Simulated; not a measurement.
System: GdFe2Si2, space group I4/mmm.

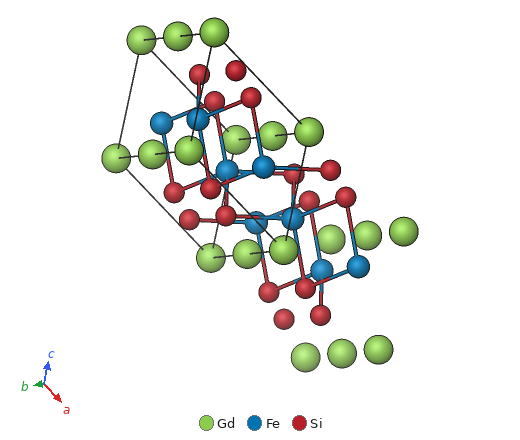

The structure (gadolinium green, iron blue, silicon red). 2×1×1 cells are drawn. Some periodic images of atoms are drawn too.

The structure is tetragonal, space group I4/mmm (No. 139). Conventional cell: a = 3.901 Å, b = 3.901 Å, c = 9.899 Å, α = 90.00°, β = 90.00°, γ = 90.00°. Gd has 10 Si at 3.04 to 3.66 Å and 8 Fe at 3.15 Å nearest. Nearest to Fe lie 4 Si at 2.28 Å and 4 Fe at 2.76 Å and 4 Gd at 3.15 Å. Nearest to Si lie 4 Fe at 2.28 Å and 5 Si at 2.58 to 3.64 Å and 5 Gd at 3.04 to 3.66 Å. Farther neighbours are not listed.

```xyz
10
Lattice="-1.9504 1.9504 4.9495 3.9009 -3.9009 9.8991 1.9504 1.9504 -4.9495" Properties=species:S:1:pos:R:3 pbc="T T T"
Gd    0.0000    0.0000    0.0000
Gd    1.9504   -1.9504    4.9495
Fe    1.9504    0.0000    2.4748
Fe    3.9009   -1.9504    7.4243
Fe    0.0000    1.9504    2.4748
Fe    1.9504    0.0000    7.4243
Si    0.0000    0.0000    3.6601
Si    1.9504   -1.9504    8.6096
Si    0.0000    0.0000    6.2390
Si    1.9504   -1.9504   11.1885
```

Level of theory: LDA with U = 4.8 eV on Gd f; plane-wave spin-polarised DFT, collinear, default PAW files, self-consistent single point. Run with cutoff 420 eV, 12×6×12 k-mesh, Fermi-Dirac occupations, smearing width 0.1 eV, search for lower states off, initial order antiferro q=(0,1/2,0) +-+--+, supercell matrix ([1, 0, 0], [0, 2, 0], [0, 0, 1]), start orbitals atoms, PAW set soft 2, starting moments 7 -7 2.8 -2.8 -2.8 2.8 0 0 0 0 μB. Functional: LDA with U = 4.8 eV on Gd f. The cell is a computed entry of a database, at its computed volume; whether it is the phase that this substance takes at low temperature was not checked, so the results belong to this structure alone. The program's own search for lower states was off in the run that this rests on. The 4f shell is half filled, so it carries no orbital moment to first order.

Question: What does the calculation give for the site moment?

By Hund's rule a half-filled 4f shell holds seven parallel spins, so Gd carries about 7 μB. Opposed moments of equal size cancel, so the cell has no net moment. Symmetry leaves 3 kinds of site among the 10 atoms, and equivalent atoms carry values of equal size. Of the site moment by atom, the largest in size is 7.05 μB, on Gd1.

Site moment by atom:

```
atom  site moment (μB)
 Gd1              7.05
 Gd2             -7.05
 Fe3              0.07
 Fe4             -0.07
 Fe5             -0.07
 Fe6              0.07
 Si7              0.00
 Si8              0.00
 Si9              0.00
Si10              0.00
```

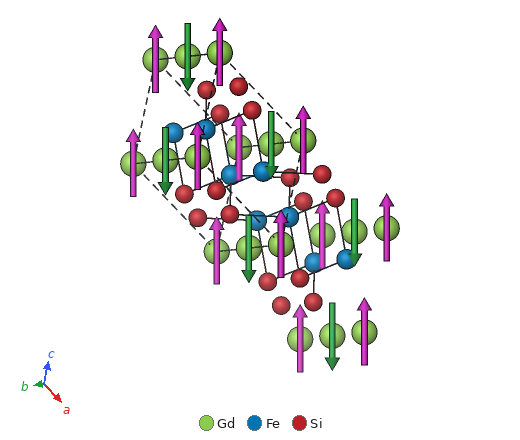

Site moment as arrows, the longest 7.05 μB. Up and down stand for the sign. Arrows give size and sign along the axis of quantisation, drawn up and down the page. The two directions have two colours. 2×1×1 cells are drawn.

Cost of the run (SCF, LDA+U, spin-polarised, GdFe2Si2, 10 atoms, k-mesh 12×6×12, cutoff 420 eV): 2.6 min of wall time on 4 threads of Arm Neoverse V1, shared host.

[Logs and program files are shortened in this print: banners, set-up blocks, solver, clock and traceback lines can be left out without a mark of their own.]

[Logs are printed without paths, hosts, clocks, repeated set-up lines and the standing remarks that a program may print on its own settings, such as how far it seeks lower states.]

[Hosts, paths, dates, database ids (printed as entryN), source tags and the programs' standing remarks are cut or masked in the printed files.]

[Where a cell is said to come from a database of computed structures, the database is the Materials Project.]
